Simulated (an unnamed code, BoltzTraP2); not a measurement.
**MgS: deformation potentials from strained cells**

Aim: how do the band edges of MgS move and split under small strains? The cell was relaxed beforehand at this level; its volume lies 0.8 % under that of the starting entry.

Method: DFT PBEsol, scalar-relativistic, plane waves, PAW, in the unnamed code.

**1. The starting structure**

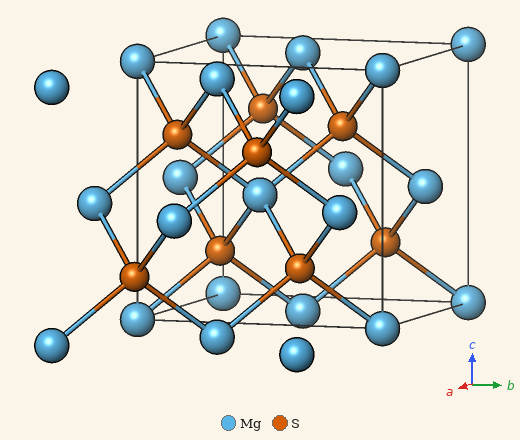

Start, viewed slightly off an axis; magnesium blue, sulfur orange. 2×1×1 cells are drawn. This picture shows the conventional cell, with its axes. Bonds to atoms that aren't drawn are left out. Some periodic images of atoms are drawn too.

**2. Tighter thresholds**

The runs that follow take small differences, which need a base closer to rest than an ordinary relaxation gives.

input.yaml

```yaml
crystal:
  lattice:
    - [0.0, 2.825892051, 2.825892051]
    - [2.825892051, 0.0, 2.825892051]
    - [2.825892051, 2.825892051, 0.0]
  atoms:
    - { symbol: Mg, position: [0.0, 0.0, 0.0] }
    - { symbol: S, position: [0.25, 0.25, 0.25] }
kpoints:
  mp_grid: { grid: [8, 8, 8] }
hamiltonian:
  xc: pbesol
scf:
  occupations: { method: fixed }
output:
  forces: true
  stress: true
  eigenvalues: true
relax:
  adjacent_minimum: "off"
  f_tol: 0.001
  max_steps: 60
  cell: { stress_tol: 0.01 }
```

Launch:

```
$ dft run input.yaml --threads 2 --pin off --max-ram 5120MiB --backend cpu --events-out ev --progress --plain --runs-dir out
```

Numbers of over 12 decimals in the logs are rounded to 6 here.

The program printed:

```text
Engine: dft, aarch64-unknown-linux-gnu
Pseudopotentials: kind: paw
Pseudopotential: Mg, paw, valence charge 10, recommended cutoff 420 eV (normal), Mg.paw
Pseudopotential: S, paw, valence charge 6, recommended cutoff 420 eV (normal), S.paw
Functional definition: PBEsol
  exchange = pbesol_x
  correlation = pbesol_c
Crystal: 2 atoms, lattice volume = 45.133 Å³
[...]
--- Relaxed structure (1 steps of the walk, 1 accepted, 1 SCFs on fresh bases) ---
  F+E_penalty+E_count = -2799.76199166 eV   max|allowed force component| = 1.318e-16 eV/Å   (the final SCF, on the basis selected at the relaxed cell)
  cell:  # Å, volume = 45.1333 Å³
    - [0.0, 2.825892051, 2.825892051]
    - [2.825892051, 0.0, 2.825892051]
    - [2.825892051, 2.825892051, 0.0]
  atoms:
    - { symbol: Mg, position: [0.0, 0.0, 0.0] }
    - { symbol: S, position: [0.25, 0.25, 0.25] }
[key lines of the parts left out:]
SCF converged after 6 iterations
Free energy (F): -2799.761992 eV
Fermi energy:    3.110749 eV
P = ⅓ Tr σ = 0.0014 GPa (0.014 kbar)
```

It took 2.1 s on 2 threads of Arm Neoverse V1, shared host; peak memory 0.29 GiB.

Little changed from the start: no atom moved by 0.005 Å and no cell edge by 0.1 %.

Numbers from this step:

| Quantity | Value |
| --- | --- |
| free energy | -2799.7620 eV |
| pressure | 0.001421 GPa |
| energy per atom | -1399.8810 eV |
| volume per atom | 22.57 Å³ |
| VBM k | 0, 0, 0 |
| CBM k | 0, 0, 0 |
| gap on the ground-state mesh | 3.320 eV |
| direct gap on the ground-state mesh | 3.320 eV |

**3. Curvature at the band edges**

Central differences along 13 directions give the curvature at each extremum. Two step lengths are used, which the caption names.

input.yaml, the sections that differ from step 2:

```yaml
scf:
  occupations: { method: gaussian, width: 0.01 }
  n_extra_bands: 8
output:
  eigenvalues: true
  eigenstates:
    kpoints:
      - [0.0, 0.0, 0.0]
      - [0.0, 0.003598038, 0.003598038]
      - [0.003598038, 0.0, 0.003598038]
      - [0.003598038, 0.003598038, 0.0]
      - [0.002544197, 0.002544197, 0.005088393]
      - [-0.002544197, 0.002544197, 0.0]
      - [0.002544197, 0.005088393, 0.002544197]
      - [-0.002544197, 0.0, 0.002544197]
      [... 151 more points cut here ...]
checkpoint:
  read: start.run
  write: ck
  compress: false
  write_wavefunctions: false
  write_every: 100000
# crystal, kpoints, hamiltonian: as in step 2
# relax: removed
```

The program printed:

```text
Warning: checkpoint.read: basis.xc_grid differs: saved 2, current 1 (points along each axis for each point of the dense box; where the key is left out runs that use forces, runs that use the stress, dielectric runs by a finite field, finite-displacement phonons, runs of phonons.displacement_patterns under a GGA or a meta-GGA, phonons by method: dfpt, dielectric runs by the response, runs on support functions, runs on [...]
[...]
--- Band table (eV; the first three rows and the last of 29) ---
  k-point 0: bands = [... 4 lower, -8.1765, 3.1107, 3.1107, 3.1107, 6.4304, 10.9645, 10.9645, 10.9645, ... 4 higher]
  k-point 1: bands = [... 4 lower, -8.0863, 2.4074, 3.0567, 3.0567, 7.1066, 10.7735, 11.1429, 11.1429, ... 4 higher]
  k-point 2: bands = [... 4 lower, -7.8525, 1.2125, 2.9348, 2.9348, 7.9680, 10.7989, 11.1725, 11.1725, ... 4 higher]
  k-point 28: bands = [... 4 lower, -7.2344, 0.7806, 1.2295, 1.7478, 8.4929, 10.9984, 11.1582, 11.5370, ... 4 higher]
[key lines of the parts left out:]
SCF converged after 3 iterations
Free energy (F): -2799.762010 eV
Fermi energy:    4.770574 eV
```

Elapsed: 4.5 s, on 2 threads; peak memory 0.3 GiB.

Numbers from this step:

```yaml
gap: 3.320 eV
least_direct_gap_at_the_extrema: 3.320 eV
```

Principal masses from central differences at 0.008 and 0.03 1/Å; none where several bands meet, where no mass tensor could be fitted or where the gap at the point is too small for a parabola. Band extrema:

```
      band  point  k1    k2    k3  valleys in the zone  degeneracy  E - E_VBM (eV)  direct gap there (eV)  m1 (m_e)  m2 (m_e)  m3 (m_e)  DOS mass of one valley (m_e)  conductivity mass (m_e)  non-parabolicity (1/eV)
conduction      Γ   0     0     0                    1           1            3.32                   3.32     0.249     0.249     0.249                         0.249                    0.249                        -
conduction      X   0  -0.5  -0.5                    3           1           3.705                  4.756     0.381     0.381     0.601                         0.444                    0.434                        -
   valence      Γ   0     0     0                    1           3               0                   3.32         -         -         -                             -                        -                        -
```

The refined gap is 3.320 eV, within a few meV of the value on the ground-state mesh. The valence top is threefold here, which spin–orbit coupling would split.

**4. Strained cell: uniform, +0.5 %**

Uniform scaling of the cell gives the volume potentials and the stiffness against it.

The cell differs from the one that the last finished run ended in (a 3.996 → 4.016 Å, b 3.996 → 4.016 Å, c 3.996 → 4.016 Å).

input.yaml

```yaml
crystal:
  lattice:
    - [0.0, 2.8400215113, 2.8400215113]
    - [2.8400215113, 0.0, 2.8400215113]
    - [2.8400215113, 2.8400215113, 0.0]
  atoms:
    - { symbol: Mg, position: [0.0, 0.0, 0.0] }
    - { symbol: S, position: [0.25, 0.25, 0.25] }
kpoints:
  mp_grid: { grid: [6, 6, 6] }
hamiltonian:
  xc: pbesol
scf:
  occupations: { method: gaussian, width: 0.01 }
  n_extra_bands: 8
output:
  forces: true
  stress: true
  eigenvalues: true
  eigenstates:
    kpoints:
      - [0.0, 0.0, 0.0]
      - [0.0, 0.5, 0.5]
      - [0.5, 0.0, 0.5]
      - [0.5, 0.5, 0.0]
      - [0.0, 0.0, 0.0]
  write_potential: true
  volumetric_format: npy
```

The program printed:

```text
[...]
Crystal: 2 atoms, lattice volume = 45.814 Å³
Basis set: ecut = 420 eV, 893 PW (Γ), exchange–correlation on 54×54×54 points (8 copies of the dense FFT grid, shifted against one another)
Bands: 16, of which v1, the nominal top of the filled ones, is band 8 counted from 1 (7 counted from 0)
Symmetry: 24 space group operations
[...]
k-points: 16 of 216 (time reversal used)
[...]
k-point 0: bands = [... 4 lower, -8.2497, 2.9879, 2.9879, 2.9879, 6.2352, 10.8045, 10.8045, 10.8045, ... 4 higher]
  k-point 1: bands = [... 4 lower, -8.0981, 1.9014, 2.8982, 2.8982, 7.2524, 10.5411, 11.0546, 11.0546, ... 4 higher]
  k-point 2: bands = [... 4 lower, -7.7595, 0.4483, 2.7357, 2.7357, 7.9572, 10.7780, 10.7780, 10.9623, ... 4 higher]
  k-point 15: bands = [... 4 lower, -7.3406, 0.4731, 1.4246, 1.7205, 7.8065, 9.6967, 12.2026, 12.2135, ... 4 higher]
[key lines of the parts left out:]
SCF converged after 6 iterations
Free energy (F): -2799.759623 eV
Fermi energy:    4.611554 eV
P = ⅓ Tr σ = -0.8327 GPa (-8.327 kbar)
```

It took 1.1 s on 2 threads; peak memory 0.38 GiB; 1.9 s of CPU time.

From the run's Fermi level; bands 1 to 8 are filled. Levels at the listed points:

```
 k1   k2   k3  band 6 (eV)  band 7 (eV)  band 8 (eV)  band 9 (eV)  band 10 (eV)  band 11 (eV)
  0    0    0       -1.624       -1.624       -1.624        1.624         6.193         6.193
  0  0.5  0.5       -4.447       -2.658       -2.658        2.093         3.893         9.305
0.5    0  0.5       -4.447       -2.658       -2.658        2.093         3.893         9.305
0.5  0.5    0       -4.447       -2.658       -2.658        2.093         3.893         9.305
  0    0    0       -1.624       -1.624       -1.624        1.624         6.193         6.193
```

The pressure is -0.83 GPa.

The run ends at a pressure of -0.83 GPa.

**5. Strained cell: uniform, -0.5 %**

The opposite sign, so that central differences cancel the even orders.

The cell differs from the one that the last finished run ended in (a 4.016 → 3.976 Å, b 4.016 → 3.976 Å, c 4.016 → 3.976 Å).

input.yaml: that of step 4 with these lines changed.

```diff
@@ -2,5 +2,5 @@
   lattice:
-    - [0.0, 2.8400215113, 2.8400215113]
-    - [2.8400215113, 0.0, 2.8400215113]
-    - [2.8400215113, 2.8400215113, 0.0]
+    - [0.0, 2.8117625907, 2.8117625907]
+    - [2.8117625907, 0.0, 2.8117625907]
+    - [2.8117625907, 2.8117625907, 0.0]
   atoms:
```

The program printed:

```text
[...]
Crystal: 2 atoms, lattice volume = 44.460 Å³
Basis set: ecut = 420 eV, 893 PW (Γ), exchange–correlation on 54×54×54 points (8 copies of the dense FFT grid, shifted against one another)
Bands: 16, of which v1, the nominal top of the filled ones, is band 8 counted from 1 (7 counted from 0)
Symmetry: 24 space group operations
[...]
k-points: 16 of 216 (time reversal used)
[...]
k-point 0: bands = [... 4 lower, -8.1004, 3.2379, 3.2379, 3.2379, 6.6304, 11.1278, 11.1278, 11.1278, ... 4 higher]
  k-point 1: bands = [... 4 lower, -7.9395, 2.1242, 3.1455, 3.1455, 7.6547, 10.8834, 11.3834, 11.3834, ... 4 higher]
  k-point 2: bands = [... 4 lower, -7.5781, 0.6205, 2.9784, 2.9784, 8.3269, 11.0799, 11.0799, 11.3587, ... 4 higher]
  k-point 15: bands = [... 4 lower, -7.1286, 0.6498, 1.6159, 1.9207, 8.0622, 10.0258, 12.5867, 12.6290, ... 4 higher]
[key lines of the parts left out:]
SCF converged after 6 iterations
Free energy (F): -2799.759520 eV
Fermi energy:    4.934172 eV
P = ⅓ Tr σ = 0.9007 GPa (9.007 kbar)
```

The job ended after 1 s (2 threads; peak memory 0.38 GiB; 1.9 s of CPU time).

From the run's Fermi level; bands 1 to 8 are filled. Levels at the listed points:

```
 k1   k2   k3  band 6 (eV)  band 7 (eV)  band 8 (eV)  band 9 (eV)  band 10 (eV)  band 11 (eV)
  0    0    0       -1.696       -1.696       -1.696        1.696         6.194         6.194
  0  0.5  0.5       -4.605       -2.766       -2.766        1.994         3.857         9.519
0.5    0  0.5       -4.605       -2.766       -2.766        1.994         3.857         9.519
0.5  0.5    0       -4.605       -2.766       -2.766        1.994         3.857         9.519
  0    0    0       -1.696       -1.696       -1.696        1.696         6.194         6.194
```

The pressure is 0.90 GPa.

The run ends at a pressure of 0.90 GPa.

**6. Strained cell: along z, +0.5 %**

A stretch along z lowers the symmetry: it can split degenerate edges and shift valleys on the z axis against those on x and y.

The cell differs from the one that the last finished run ended in (a 3.976 → 4.006 Å, b 3.976 → 4.006 Å, c 3.976 → 3.996 Å).

input.yaml: that of step 5 with these lines changed.

```diff
@@ -2,5 +2,5 @@
   lattice:
-    - [0.0, 2.8117625907, 2.8117625907]
-    - [2.8117625907, 0.0, 2.8117625907]
-    - [2.8117625907, 2.8117625907, 0.0]
+    - [0.0, 2.825892051, 2.8400215113]
+    - [2.825892051, 0.0, 2.8400215113]
+    - [2.825892051, 2.825892051, 0.0]
   atoms:
```

The program printed:

```text
[...]
Crystal: 2 atoms, lattice volume = 45.359 Å³
Basis set: ecut = 420 eV, 893 PW (Γ), exchange–correlation on 54×54×54 points (8 copies of the dense FFT grid, shifted against one another)
Bands: 16, of which v1, the nominal top of the filled ones, is band 8 counted from 1 (7 counted from 0)
Symmetry: 8 space group operations
[...]
k-points: 30 of 216 (time reversal used)
[...]
k-point 0: bands = [... 4 lower, -8.2004, 3.0613, 3.0745, 3.0745, 6.3652, 10.9081, 10.9129, 10.9129, ... 4 higher]
  k-point 1: bands = [... 4 lower, -8.0458, 1.9747, 2.9729, 2.9862, 7.3849, 10.6537, 11.1562, 11.1703, ... 4 higher]
  k-point 2: bands = [... 4 lower, -7.6997, 0.5049, 2.8048, 2.8262, 8.0791, 10.8540, 10.9005, 11.0942, ... 4 higher]
  k-point 29: bands = [... 4 lower, -7.2829, 0.2033, 2.0403, 2.0403, 6.7860, 8.6236, 14.0542, 15.2555, ... 4 higher]
[key lines of the parts left out:]
SCF converged after 6 iterations
Free energy (F): -2799.761162 eV
Fermi energy:    4.719868 eV
P = ⅓ Tr σ = -0.2803 GPa (-2.803 kbar)
```

Run time: 1.6 s. Hardware: 2 threads; peak memory 0.38 GiB.

From the run's Fermi level; bands 1 to 8 are filled. Levels at the listed points:

```
 k1   k2   k3  band 6 (eV)  band 7 (eV)  band 8 (eV)  band 9 (eV)  band 10 (eV)  band 11 (eV)
  0    0    0       -1.659       -1.645       -1.645        1.645         6.188         6.193
  0  0.5  0.5       -4.493       -2.704       -2.702        2.055         3.868         9.392
0.5    0  0.5       -4.493       -2.704       -2.702        2.055         3.868         9.392
0.5  0.5    0       -4.517        -2.68        -2.68        2.066         3.904         9.334
  0    0    0       -1.659       -1.645       -1.645        1.645         6.188         6.193
```

At this level the gap is 3.29 eV on the k-mesh of the self-consistent run, which can miss the band edges.

**7. Strained cell: along z, -0.5 %**

The opposite sign, so that central differences cancel the even orders.

The cell differs from the one that the last finished run ended in (a 4.006 → 3.986 Å, b 4.006 → 3.986 Å, γ 59.8 → 60.2°).

input.yaml: that of step 6 with these lines changed.

```diff
@@ -2,4 +2,4 @@
   lattice:
-    - [0.0, 2.825892051, 2.8400215113]
-    - [2.825892051, 0.0, 2.8400215113]
+    - [0.0, 2.825892051, 2.8117625907]
+    - [2.825892051, 0.0, 2.8117625907]
     - [2.825892051, 2.825892051, 0.0]
```

The program printed:

```text
[...]
Crystal: 2 atoms, lattice volume = 44.908 Å³
Basis set: ecut = 420 eV, 893 PW (Γ), exchange–correlation on 54×54×54 points (8 copies of the dense FFT grid, shifted against one another)
Bands: 16, of which v1, the nominal top of the filled ones, is band 8 counted from 1 (7 counted from 0)
Symmetry: 8 space group operations
[...]
k-points: 30 of 216 (time reversal used)
[...]
k-point 0: bands = [... 4 lower, -8.1507, 3.1491, 3.1491, 3.1621, 6.4969, 11.0174, 11.0174, 11.0224, ... 4 higher]
  k-point 1: bands = [... 4 lower, -7.9929, 2.0489, 3.0554, 3.0686, 7.5190, 10.7679, 11.2655, 11.2803, ... 4 higher]
  k-point 2: bands = [... 4 lower, -7.6393, 0.5623, 2.8856, 2.9071, 8.2023, 10.9552, 11.0004, 11.2264, ... 4 higher]
  k-point 29: bands = [... 4 lower, -7.2016, 0.2894, 2.0798, 2.0798, 6.8456, 8.6712, 14.3109, 15.3897, ... 4 higher]
[key lines of the parts left out:]
SCF converged after 6 iterations
Free energy (F): -2799.761145 eV
Fermi energy:    4.829527 eV
P = ⅓ Tr σ = 0.2972 GPa (2.972 kbar)
```

The job ended after 1.6 s (2 threads; peak memory 0.38 GiB; 3 s of CPU time).

From the run's Fermi level; bands 1 to 8 are filled. Levels at the listed points:

```
 k1   k2   k3  band 6 (eV)  band 7 (eV)  band 8 (eV)  band 9 (eV)  band 10 (eV)  band 11 (eV)
  0    0    0        -1.68        -1.68       -1.667        1.667         6.188         6.188
  0  0.5  0.5       -4.564       -2.727       -2.724        2.027         3.878         9.423
0.5    0  0.5       -4.564       -2.727       -2.724        2.027         3.878         9.423
0.5  0.5    0        -4.54        -2.75        -2.75        2.016         3.842         9.481
  0    0    0        -1.68        -1.68       -1.667        1.667         6.188         6.188
```

The run ends at a pressure of 0.30 GPa.

**8. Strained cell: shear along [111], +0.5 %**

A shear along [111] gives the trigonal potential and C44. The ions follow it, since the sublattices can shift against each other.

The cell differs from the one that the last finished run ended in (a 3.986 → 4.016 Å, b 3.986 → 4.016 Å, c 3.996 → 4.016 Å, α 59.9 → 59.3°, β 59.9 → 59.3°, γ 60.2 → 59.3°).

input.yaml, the sections that differ from step 7:

```yaml
crystal:
  lattice:
    - [0.0282589205, 2.8400215113, 2.8400215113]
    - [2.8400215113, 0.0282589205, 2.8400215113]
    - [2.8400215113, 2.8400215113, 0.0282589205]
  atoms:
    - { symbol: Mg, position: [0.0, 0.0, 0.0] }
    - { symbol: S, position: [0.25, 0.25, 0.25] }
relax:
  adjacent_minimum: "off"
  f_tol: 0.002
  max_steps: 30
# kpoints, hamiltonian, scf, output: as in step 7
```

The program printed:

```text
[...]
k-point 31: bands = [... 4 lower, -7.4923, -0.1144, 2.8314, 2.8314, 8.1814, 10.7193, 10.7193, 11.5429, ... 4 higher]
--- Relaxed structure (4 steps of the walk, 4 accepted, 0 SCFs on fresh bases) ---
  F+E_penalty+E_count = -2799.76020988 eV   max|allowed force component| = 8.394e-4 eV/Å
  atoms:
    - { symbol: Mg, position: [0.000966777, 0.000966777, 0.000966777] }
    - { symbol: S, position: [0.249033, 0.249033, 0.249033] }
[key lines of the parts left out:]
SCF converged after 2 iterations
Free energy (F): -2799.760210 eV
Fermi energy:    4.786227 eV
P = ⅓ Tr σ = 0.0020 GPa (0.020 kbar)
```

Wall time 4.6 s (2 threads); peak memory 0.38 GiB; 8.7 s of CPU time.

From the run's Fermi level; bands 1 to 8 are filled. Levels at the listed points:

```
 k1   k2   k3  band 6 (eV)  band 7 (eV)  band 8 (eV)  band 9 (eV)  band 10 (eV)  band 11 (eV)
  0    0    0       -1.734       -1.643       -1.643        1.643         6.052         6.247
  0  0.5  0.5       -4.539       -2.768       -2.681        2.028         3.864         9.386
0.5    0  0.5       -4.539       -2.768       -2.681        2.028         3.864         9.386
0.5  0.5    0       -4.539       -2.768       -2.681        2.028         3.864         9.386
  0    0    0       -1.734       -1.643       -1.643        1.643         6.052         6.247
```

The relaxation ends 0.5 meV an atom lower, with a largest force component of 8.4e-4 eV/Å.

[end of part 1 of 2]

[Launcher and loader lines and one remark on files are left out of these logs.]

[Logs are printed without paths, hosts, clocks, repeated set-up lines and the standing remarks that a program may print on its own settings, such as how far it seeks lower states.]

[Hosts, paths, dates, database ids (printed as entryN), source tags and the programs' standing remarks are cut or masked in the printed files.]
